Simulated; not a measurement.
**LiAg(100) (Pm-3m bulk, slab 13 Å thick): what a tunnelling microscope would see**

Aim: relax LiAg(100) (Pm-3m bulk, slab 13 Å thick), then simulate its STM images at several biases.

Program: an electronic-structure code. Level of theory: DFT PBE, scalar-relativistic, plane waves, PAW. These are calculated values, not measurements.

**1. The structure to begin with**

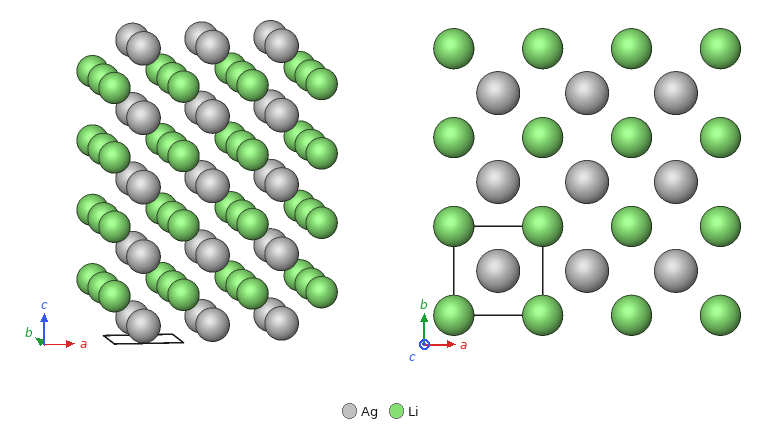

Start, viewed from the side (left, normal up) and from above (right); silver light grey, lithium green; 3×3 surface cells (two deep in side views), with atoms on the cell's edges repeated; the outline under the slab is one cell, and the vacuum is left out.

Coordinates:

```
Ag Li
1.0
     3.16800    0.00000    0.00000
     0.00000    3.16800    0.00000
     0.00000    0.00000   29.67200
Ag Li
5 4
Direct
  0.50000 0.50000 0.28647
  0.50000 0.50000 0.39323
  0.50000 0.50000 0.50000
  0.50000 0.50000 0.60677
  0.50000 0.50000 0.71353
  0.00000 0.00000 0.33985
  0.00000 0.00000 0.44662
  0.00000 0.00000 0.55338
  0.00000 0.00000 0.66015
```

Slab cut from the bulk at the bulk's listed lattice constants, lower half held.

**2. Relaxing the atoms**

The input, input.yaml:

```yaml
crystal:
  lattice:
    - [3.168, 0.0, 0.0]
    - [0.0, 3.168, 0.0]
    - [0.0, 0.0, 29.6720000029]
  atoms:
    - { symbol: Ag, position: [0.5, 0.5, 0.2864653545] }
    - { symbol: Li, position: [0.0, 0.0, 0.3398490133] }
    - { symbol: Ag, position: [0.5, 0.5, 0.3932326824] }
    - { symbol: Li, position: [0.0, 0.0, 0.4466163412] }
    - { symbol: Ag, position: [0.5, 0.5, 0.5] }
    - { symbol: Li, position: [0.0, 0.0, 0.5533836588] }
    - { symbol: Ag, position: [0.5, 0.5, 0.6067673176] }
    - { symbol: Li, position: [0.0, 0.0, 0.6601509867] }
    - { symbol: Ag, position: [0.5, 0.5, 0.7135346455] }
basis:
  ecutwfc: 420.0
  fft_grid_basis: typed
kpoints:
  mp_grid: { grid: [8, 8, 1] }
hamiltonian:
  xc: pbe
  pseudopotentials: { kind: paw }
scf:
  occupations: { method: gaussian, width: 0.1 }
output:
  forces: true
  eigenvalues: true
efield:
  axis: 3
  dipole_correction: true
  ramp_width: 0.04
relax:
  adjacent_minimum: "off"
  f_tol: 0.04
  max_steps: 40
  constraints: [{ sites: [0, 1, 2, 3] }]
```

Launch:

```sh
$ dft run input.yaml --threads 1 --pin off --max-ram 2211MiB --backend cpu --events-out ev --progress --plain --runs-dir out
```

The log of the run, shortened:

```text
Warning: RAYON_NUM_THREADS=1 ignored (pool sized by the plan → 1); use --threads N
[...]
Pseudopotentials: kind: paw
Pseudopotential: Ag, paw, valence charge 19, recommended cutoff 420 eV (normal), Ag.paw
Pseudopotential: Li, paw, valence charge 3, recommended cutoff 420 eV (normal), Li.paw
Functional definition: PBE
[...]
Crystal: 9 atoms, lattice volume = 297.795 Å³
Basis set: ecut = 420 eV, 5851 PW (Γ), exchange–correlation on 48×48×400 points (8 copies of the dense FFT grid, shifted against one another)
Bands: 65, of which v1, the nominal top of the filled ones, is band 54 counted from 1 (53 counted from 0)
Symmetry: 8 space group operations
k-points: 15 of 64
[...]
SCF iter   1: F=—  HF=-38772.376749 eV  |F-HF|=—  |Δ(HF+E_count)|=         —  Δρ=1.34e-3  dr2=1.16e-1  ethr=1.77e-3  p=0.000 e·Å  D=5.81e-14 V/Å  ΔV_dip=-0.00 eV  dr2_dipole=1.05e-7  V_vac-E_F(+/−)=4.10/4.10 eV  ⟨swp⟩=9.6  Hψ=4277  notcnv=0  defer=11
[...]
relax step   1: F+E_penalty+E_count = -38772.37260585 eV  Δ(F+E_penalty+E_count) = +0.000e0 eV  max|allowed force component| = 1.499e-1 eV/Å  Δτ_max = 0.0000 Å  (6 SCF iters, dr2 threshold 4.00e-5 eV, accepted)
[...]
relax step   2: F+E_penalty+E_count = -38772.37637094 eV  Δ(F+E_penalty+E_count) = -3.765e-3 eV  max|allowed force component| = 5.492e-2 eV/Å  Δτ_max = 0.1014 Å  (9 SCF iters, accepted)
[...]
Free energy (F): -38772.377038 eV
[...]
E sigma→0 (E₀):  -38772.372647 eV
Entropy (-TS):   -0.008782 eV (-0.976 meV/atom)
Fermi energy:    3.160257 eV
Dipole field:    D = -0.000052 V/Å  (p = -0.000085 e·Å, saw-weighted, corrected)
Work function:   Φ+ = 4.2262 eV   Φ− = 4.2247 eV
Levels:          The Fermi level and band energies are counted from a zero that moves with the ramp; work functions are not
[...]
--- Forces (eV/Å), atoms counted from 1 ---
  atom   1  Ag     0.00000000     0.00000000     0.06762145
  atom   2  Li     0.00000000     0.00000000    -0.14378565
  atom   3  Ag    -0.00000000     0.00000000     0.04442405
  atom   4  Li     0.00000000     0.00000000     0.03073621
  atom   5  Ag     0.00000000     0.00000000     0.00072556
  atom   6  Li     0.00000000     0.00000000    -0.00029723
  atom   7  Ag     0.00000000     0.00000000    -0.00172173
  atom   8  Li    -0.00000000     0.00000000    -0.00128201
[...]
--- Band table (eV; the first three rows and the last of 15) ---
[...]
--- Relaxed structure (3 steps of the walk, 3 accepted, 0 SCFs on fresh bases) ---
  F+E_penalty+E_count = -38772.37703829 eV   max|allowed force component| = 3.546e-3 eV/Å
  atoms:
    - { symbol: Ag, position: [0.5, 0.5, 0.2864653545] }
    - { symbol: Li, position: [0.0, 0.0, 0.3398490133] }
    - { symbol: Ag, position: [0.5, 0.5, 0.3932326823999999] }
    - { symbol: Li, position: [0.0, 0.0, 0.44661634119999993] }
    - { symbol: Ag, position: [0.5, 0.5, 0.5002845673105902] }
    - { symbol: Li, position: [1.2158648638808306e-34, 0.0, 0.5538360215150661] }
    - { symbol: Ag, position: [0.5, 0.5, 0.6076447983753727] }
    - { symbol: Li, position: [3.647594591642492e-34, 0.0, 0.6628855472930967] }
    - { symbol: Ag, position: [0.5, 0.5, 0.7144647896063385] }
```

Wall time 1.7 min (1 thread of Arm Neoverse V1, shared host); peak memory 0.56 GiB.

The steps of the relaxation:

```csv
step,E - E(step 1) (eV/cell),largest force component (eV/Å)
1,0.0000,0.1499
2,-0.0038,0.0549
3,-0.0044,0.0035
```

Step 1 is the start.

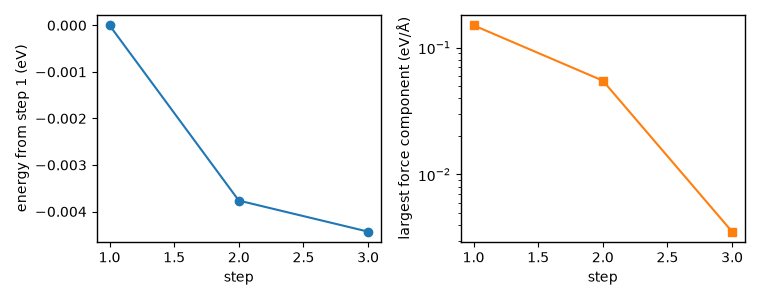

Energy and largest force along the relaxation.

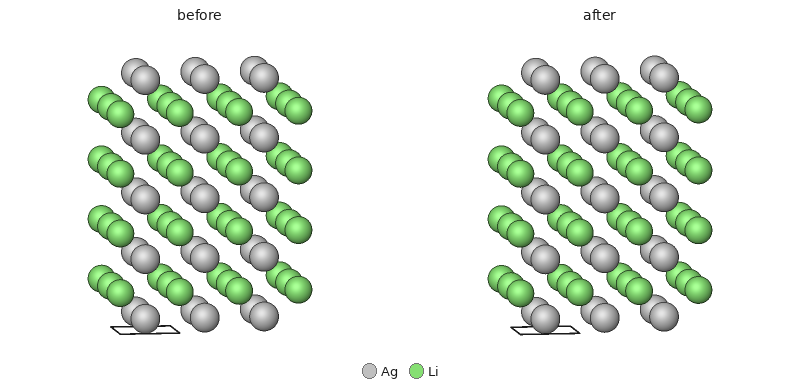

Before and after, at one scale.

The cell repeats along c, and a dipole correction in the vacuum removes the field between the copies.

Atoms 1, 2, 3, 4, counted from 1, stay fixed.

From the log: work function 4.23 eV.

**3. Densities by energy window**

The windows are in eV from the zero of bias; a denser mesh resolves them.

The input, input.yaml:

```yaml
crystal:
  lattice:
    - [3.168, 0.0, 0.0]
    - [0.0, 3.168, 0.0]
    - [0.0, 0.0, 29.6720000029]
  atoms:
    - { symbol: Ag, position: [0.5, 0.5, 0.2864653545] }
    - { symbol: Li, position: [0.0, 0.0, 0.3398490133] }
    - { symbol: Ag, position: [0.5, 0.5, 0.3932326824] }
    - { symbol: Li, position: [0.0, 0.0, 0.4466163412] }
    - { symbol: Ag, position: [0.5, 0.5, 0.5002845673] }
    - { symbol: Li, position: [0.0, 0.0, 0.5538360215] }
    - { symbol: Ag, position: [0.5, 0.5, 0.6076447984] }
    - { symbol: Li, position: [0.0, 0.0, 0.6628855473] }
    - { symbol: Ag, position: [0.5, 0.5, 0.7144647896] }
basis:
  ecutwfc: 420.0
  fft_grid_basis: typed
kpoints:
  mp_grid: { grid: [16, 16, 1] }
hamiltonian:
  xc: pbe
  pseudopotentials: { kind: paw }
scf:
  occupations: { method: gaussian, width: 0.1 }
output:
  forces: true
  eigenvalues: true
  band_densities:
    - { e_range: [-2.0, -1.0] }
    - { e_range: [-1.0, -0.5] }
    - { e_range: [-0.5, -0.25] }
    - { e_range: [-0.25, 0.0] }
    - { e_range: [0.0, 0.25] }
    - { e_range: [0.25, 0.5] }
    - { e_range: [0.5, 1.0] }
    - { e_range: [1.0, 1.5] }
  band_residual_tolerance: 1.0e-05
  write_potential: true
  elf: true
  write_density: true
  volumetric_format: npy
efield:
  axis: 3
  dipole_correction: true
  ramp_width: 0.04
checkpoint:
  read: start.run
  write: ck
  compress: false
  write_wavefunctions: false
  write_every: 100000
```

Launch:

```sh
$ dft run input.yaml --threads 1 --pin off --max-ram 2211MiB --backend cpu --events-out ev --progress --plain --runs-dir out
```

The log of the run:

```text
Warning: RAYON_NUM_THREADS=1 ignored (pool sized by the plan → 1); use --threads N
Engine: dft, aarch64-unknown-linux-gnu
[... 4 set-up lines as earlier in the session ...]
  parameter kappa = 0.804
  parameter beta = 0.06672455060314922
  exchange = pbe_x(kappa = kappa, mu = beta*pi^2/3)
  correlation = pbe_c(beta = beta)
Crystal: 9 atoms, lattice volume = 297.795 Å³
Basis set: ecut = 420 eV, 5851 PW (Γ), exchange–correlation on 48×48×400 points (8 copies of the dense FFT grid, shifted against one another)
Bands: 65, of which v1, the nominal top of the filled ones, is band 54 counted from 1 (53 counted from 0)
[... 1 set-up line as earlier in the session ...]
Space group: P4mm (ITA 99), of the structure as read, at distance tolerance 6.7e-5 Å
k-points: 45 of 256
Non-local potential: Ag, projectors of the file, l = 0: 3, l = 1: 2, l = 2: 2, l = 3: 1
Non-local potential: Li, projectors of the file, l = 0: 3, l = 1: 2, l = 2: 1
PAW form: soft (Blöchl's): semilocal exchange-correlation on the pseudo side does not see the compensation charge
PAW one-centre angular grid: Ag, 590 points (default); XC on 64 Gauss nodes
PAW one-centre angular grid: Li, 110 points (default); XC on 64 Gauss nodes
Initial density: read from a saved state, or passed on in memory by an earlier SCF of this step, an earlier step, the calling program or the single point that the run made first
Stability of the state it starts from, as read at its close in the unpolarized treatment: not read negative (Ritz values of 1 − χ₀K, real part plus size of imaginary part, from 1.3 to 2.7, by its mixing steps under the symmetry group of the SCF that read it)
Initial wavefunctions: pseudopotential atomic-orbital guess
Functional: x = pbe(κ = 0.804, μ = 0.2195149727645171), c = pbe(β = 0.06672455060314922)
iter 1 solved again at ethr=1.59e-6 eV; its pass at ethr=3.10e-3 eV (dr2=1.70e-3 eV) is discarded
SCF iter   1: F=—  HF=-38772.329255 eV  |F-HF|=—  |Δ(HF+E_count)|=         —  Δρ=2.28e-4  dr2=1.03e-3  ethr=1.59e-6  p=-0.000 e·Å  D=-7.94e-5 V/Å  ΔV_dip=0.00 eV  dr2_dipole=1.10e-5  V_vac-E_F(+/−)=4.15/4.14 eV  ⟨swp⟩=3.1  Hψ=20147  notcnv=0
efield: sawtooth ramp at fractional position 0.9800 (handed on by an earlier solve), width 0.0400; the density the first Hamiltonian is built on has a dipole p = -0.000 e·Å; the dipole correction subtracts the counter field D = -7.94e-5 V/Å, which shifts the + side's vacuum level by +0.00 eV against the − side's; the planar-averaged density in the ramp window peaks in size at 1.8e-7 e/Å³
preconditioner: auto → LDOS  [metal: Δε(μ)=0.037 eV  Ē_g=7.881 eV  σ=0.100 eV  W_gap=0.21  n_scr=64 (ndim 8)  ℏωp=16.5 eV  f_vac=0.468  D(μ)=2.43/eV (n_scr^D=10)  β→1.0]
SCF iter   2: F=—  HF=-38772.329084 eV  |F-HF|=—  |Δ(HF+E_count)|=   1.71e-4  Δρ=1.19e-4  dr2=5.79e-5  ethr=9.66e-7  p=-0.000 e·Å  D=-9.13e-5 V/Å  ΔV_dip=0.00 eV  dr2_dipole=6.72e-9  V_vac-E_F(+/−)=4.17/4.17 eV  ⟨swp⟩=1.9  Hψ=3011  notcnv=0
SCF iter   3: F=—  HF=-38772.329040 eV  |F-HF|=—  |Δ(HF+E_count)|=   4.31e-5  Δρ=1.00e-4  dr2=3.62e-5  ethr=5.41e-8  p=-0.000 e·Å  D=-6.34e-5 V/Å  ΔV_dip=0.00 eV  dr2_dipole=4.44e-8  V_vac-E_F(+/−)=4.17/4.16 eV  ⟨swp⟩=2.0  Hψ=5124  notcnv=0
SCF iter   4: F=—  HF=-38772.329034 eV  |F-HF|=—  |Δ(HF+E_count)|=   6.22e-6  Δρ=1.75e-5  dr2=2.42e-6  ethr=3.39e-8  p=-0.000 e·Å  D=-6.94e-5 V/Å  ΔV_dip=0.00 eV  dr2_dipole=9.64e-9  V_vac-E_F(+/−)=4.17/4.17 eV  ⟨swp⟩=2.0  Hψ=3951  notcnv=0
SCF iter   5: F=—  HF=-38772.329034 eV  |F-HF|=—  |Δ(HF+E_count)|=   3.38e-8  Δρ=1.12e-5  dr2=4.13e-7  ethr=2.26e-9  p=-0.000 e·Å  D=-7.32e-5 V/Å  ΔV_dip=0.00 eV  dr2_dipole=1.78e-10  V_vac-E_F(+/−)=4.17/4.17 eV  ⟨swp⟩=2.0  Hψ=4144  notcnv=0
SCF iter   6: F=-38772.329034 eV  HF=-38772.329034 eV  |F-HF|=1.15e-8  |Δ(HF+E_count)|=   7.55e-8  Δρ=1.89e-6  dr2=1.03e-8  ethr=9.35e-11  p=-0.000 e·Å  D=-7.26e-5 V/Å  ΔV_dip=0.00 eV  dr2_dipole=9.97e-15  V_vac-E_F(+/−)=4.17/4.17 eV  ⟨swp⟩=21.1  Hψ=23710  notcnv=0
SCF 1 converged in 6 iterations: F = -38772.329034 eV  dr2 = 1.03e-8
WARN: The output density's exchange-correlation potential varies sharply where the density is thin. Do not read a vacuum level from v_tot or v_xc, or from such a field of the output density. On a cell that repeats whose density bears no net charge and no dipole along the vacuum's axis use v_es (v_loc + v_h of the components); under efield.dipole_correction with no amplitude use v_es + v_field, which holds any external_charges[].barrier, or the levels of the report's work_function block, which leave it out; under a non-zero efield.amplitude the vacuum is tilted and has no level; on a cell that repeats and bears such a dipole with no correction it is tilted too, and efield.dipole_correction with no amplitude gives each side of its ramp a level where efield: is served; in a cell that repeats whose density bears a net charge (total_charge, or a fill off its count) it is curved and has none; of a slab under crystal.periodic whose density bears no net charge use v_es, which has a level on each side, short of where the two are joined; of another it falls or rises all the way out and has none; of a slab beside external_charges read slab_vacuum_level instead, which it has where they leave it neutral. The grid or the basis barely resolves most such structure, and the values can differ between equally converged runs; as a rule a tighter scf.convergence.dr2_threshold does not remove it. Where the density itself ripples (under the LDA too) a higher basis.ecutwfc lessens it. The files hold the spikes' plane waves up to the density's cutoff. Files: v_tot_of_output_density and the like, and their columns of v_z.tsv (output.write_potential); v_xc_of_output_density and the like, and their columns of v_comp_z.tsv (output.write_potential_components). Measured: with its Gaussian average of σ = 0.25 Å subtracted twice, the exchange-correlation potential is over 0.1 eV at 10 of the grid points where the equally averaged density (valence and model cores) is under 1e-3 e/Å³, and 0.210 eV at the most among them, at an averaged density of 4.7e-9 e/Å³. The input density's (outcome.potential() and, of a run that writes arrays, v_tot and v_xc) is over 0.1 eV, so measured, at 6 points of its own thin density, 0.171 eV at the most. See output.write_potential in the manual, Limitations
SCF converged after 6 iterations
Free energy (F): -38772.329034 eV
Harris-Foulkes:  -38772.329034 eV  (|F-HF|=1.15e-8)
Internal energy: -38772.316849 eV  (E = F + TS)
E sigma→0 (E₀):  -38772.322942 eV
Entropy (-TS):   -0.012185 eV (-1.354 meV/atom)
Fermi energy:    3.230388 eV
Dipole field:    D = -0.000073 V/Å  (p = -0.000119 e·Å, saw-weighted, corrected)
Work function:   Φ+ = 4.1684 eV   Φ− = 4.1662 eV
Levels:          The Fermi level and band energies are counted from a zero that moves with the ramp; work functions are not
--- Per-component energies (eV) ---
  E_band       = -2837.452707
  E_kinetic    = 2726.173118
  E_local      = -135051.625440  (includes V_loc(G=0)·N_el)
  E_nonlocal   = 266.090463
  E_hartree    = 66280.732570
  E_xc         = -965.450732
  E_vxc        = -1226.857359  (∫ρ·V_xc dr)
  E_paw        = -19595.736132  (= ΣΔE_a)
  E_vpaw       = -2112.702316  (= ΣTr[D̂ρ^β])
  E_aug_tail   = 0.001579  (compensation charges beyond the density's cutoff)
  E_efield     = 0.000000  (sawtooth field / dipole correction)
  E_vefield    = 0.000106  (∫n·V_field dr)
  E_ewald      = 47567.497724
  E_smearing   = -0.012185  (= −TS)
  E_closure    = -0.000000  (closes the sum)
  Σ components = -38772.329034   (vs F -38772.329034, Δ=0.00e0)
--- Forces (eV/Å), atoms counted from 1 ---
  atom   1  Ag    -0.00000000     0.00000000     0.06416997
  atom   2  Li     0.00000000     0.00000000    -0.15127304
  atom   3  Ag    -0.00000000     0.00000000     0.04120963
  atom   4  Li     0.00000000     0.00000000     0.02325491
  atom   5  Ag    -0.00000000     0.00000000     0.00076411
  atom   6  Li    -0.00000000     0.00000000     0.00759543
  atom   7  Ag    -0.00000000     0.00000000     0.00174722
  atom   8  Li    -0.00000000     0.00000000     0.00592175
  atom   9  Ag    -0.00000000     0.00000000     0.00660556
  max |Σ_I F_I| component: 4.46e-6 eV/Å
--- Band table (eV; the first three rows and the last of 45) ---
  k-point 0: bands = ["-88.8683", "-88.8399", "-88.8366", "-88.3871", "-88.3549", "-52.3365", "-52.3271", "-52.3271", "-52.3148", "-52.3008", "-52.2952", "-52.2952", "-52.2939", "-52.2939", "-51.8694", "-51.8592", "-51.8592", "-51.8400", "-51.8261", "-51.8261", "-42.6009", "-42.5968", "-42.5866", "-42.5795", "-2.6866", "-2.3883", "-2.1853", "-2.0241", "-1.9710", "-1.9695", "-1.8965", "-1.7491", "-1.6336", "-1.5294", "-1.5292", "-1.4920", "-1.1184", "-1.1184", "-0.9669", "-0.9669", "-0.9090", "-0.7691", "-0.7691", "-0.6614", "-0.6297", "-0.6073", "-0.4245", "-0.4245", "-0.3948", "-0.3948", "-0.1985", "-0.1602", "0.1115", "1.2430", "2.8100", "4.2067", "5.5916", "6.7850", "7.5610", "7.5774", "8.7929", "8.8676", "10.1122", "10.3428", "10.3428"]
  k-point 1: bands = ["-88.8682", "-88.8399", "-88.8366", "-88.3871", "-88.3549", "-52.3364", "-52.3281", "-52.3270", "-52.3147", "-52.3008", "-52.2962", "-52.2951", "-52.2950", "-52.2938", "-51.8693", "-51.8602", "-51.8591", "-51.8399", "-51.8272", "-51.8261", "-42.6007", "-42.5966", "-42.5865", "-42.5793", "-2.6311", "-2.3327", "-2.1368", "-2.0026", "-1.9584", "-1.9458", "-1.8721", "-1.7183", "-1.5959", "-1.5159", "-1.4993", "-1.4637", "-1.1642", "-1.1140", "-1.0476", "-0.9634", "-0.8388", "-0.7905", "-0.7669", "-0.6819", "-0.6498", "-0.6259", "-0.4506", "-0.4220", "-0.4212", "-0.3924", "-0.2169", "-0.1783", "0.1496", "1.2690", "2.8705", "4.2639", "5.6466", "6.8391", "7.6171", "7.6329", "8.8452", "8.9239", "9.9120", "10.1796", "10.4291"]
  k-point 2: bands = ["-88.8681", "-88.8397", "-88.8364", "-88.3869", "-88.3547", "-52.3362", "-52.3312", "-52.3268", "-52.3145", "-52.3005", "-52.2992", "-52.2980", "-52.2949", "-52.2936", "-51.8691", "-51.8632", "-51.8589", "-51.8397", "-51.8302", "-51.8258", "-42.6002", "-42.5961", "-42.5860", "-42.5788", "-2.4836", "-2.1956", "-2.0262", "-1.9542", "-1.8917", "-1.8524", "-1.7722", "-1.6593", "-1.5394", "-1.4880", "-1.3783", "-1.3479", "-1.2649", "-1.1611", "-1.1014", "-0.9534", "-0.8478", "-0.7633", "-0.7379", "-0.7366", "-0.7053", "-0.6782", "-0.5210", "-0.4922", "-0.4152", "-0.3856", "-0.2684", "-0.2294", "0.2579", "1.3489", "3.0400", "4.4253", "5.7998", "6.9894", "7.7703", "7.7888", "8.7852", "9.0138", "9.1853", "9.7390", "10.3774"]
  k-point 44: bands = ["-88.8655", "-88.8372", "-88.8339", "-88.3844", "-88.3522", "-52.3524", "-52.3524", "-52.3319", "-52.3205", "-52.3205", "-52.3192", "-52.3192", "-52.3102", "-52.2965", "-51.8845", "-51.8845", "-51.8650", "-51.8514", "-51.8514", "-51.8356", "-42.5922", "-42.5881", "-42.5779", "-42.5708", "-2.0961", "-2.0598", "-2.0448", "-1.9558", "-1.9558", "-1.7117", "-1.7117", "-1.5303", "-1.5281", "-1.4849", "-1.3592", "-1.3592", "-1.1675", "-0.9493", "-0.9493", "-0.8894", "-0.8894", "-0.6815", "-0.2527", "-0.2070", "-0.1780", "-0.1633", "-0.1251", "0.2188", "0.2518", "3.6857", "3.6857", "4.4549", "4.4549", "5.5206", "5.5206", "5.7478", "6.0413", "6.5195", "6.7471", "6.7471", "7.1300", "7.6010", "7.6010", "9.2257", "9.4997"]
--- Band densities, each state counted as filled ---
  window                                       electrons  max residual (eV)  cut levels
  e_range: [-2, -1]                             2.335938             3.5e-9           0
  e_range: [-1, -0.5]                           1.000000             3.3e-9           0
  e_range: [-0.5, -0.25]                        0.554688             3.0e-9           0
  e_range: [-0.25, 0]                           0.671875             6.0e-9           0
  e_range: [0, 0.25]                            0.531250             2.6e-6           0
  e_range: [0.25, 0.5]                          0.734375             3.5e-6           0
  e_range: [0.5, 1]                             1.664062             3.5e-6           0
  e_range: [1, 1.5]                             1.546875             3.3e-6           0
```

It took 2.3 min on 1 thread of Arm Neoverse V1, shared host; peak memory 0.81 GiB.

From the log: work function 4.17 eV.

band_densities.tsv:

```
# window	n_electrons	max_residual_ev	n_cut_levels
# fermi_ev = 3.230388
# range_zeros_ev = 3.230388
# range_zeros_ev: from where a range's energies are measured, in spin up and in spin down where the run solves two channels
e_range_-2_-1	2.335938	3.497e-9	0
e_range_-1_-0.5	1.000000	3.326e-9	0
e_range_-0.5_-0.25	0.554688	3.032e-9	0
e_range_-0.25_0	0.671875	6.021e-9	0
e_range_0_0.25	0.531250	2.587e-6	0
e_range_0.25_0.5	0.734375	3.523e-6	0
e_range_0.5_1	1.664062	3.528e-6	0
e_range_1_1.5	1.546875	3.349e-6	0
```

(Continued in part 2 of 2.)
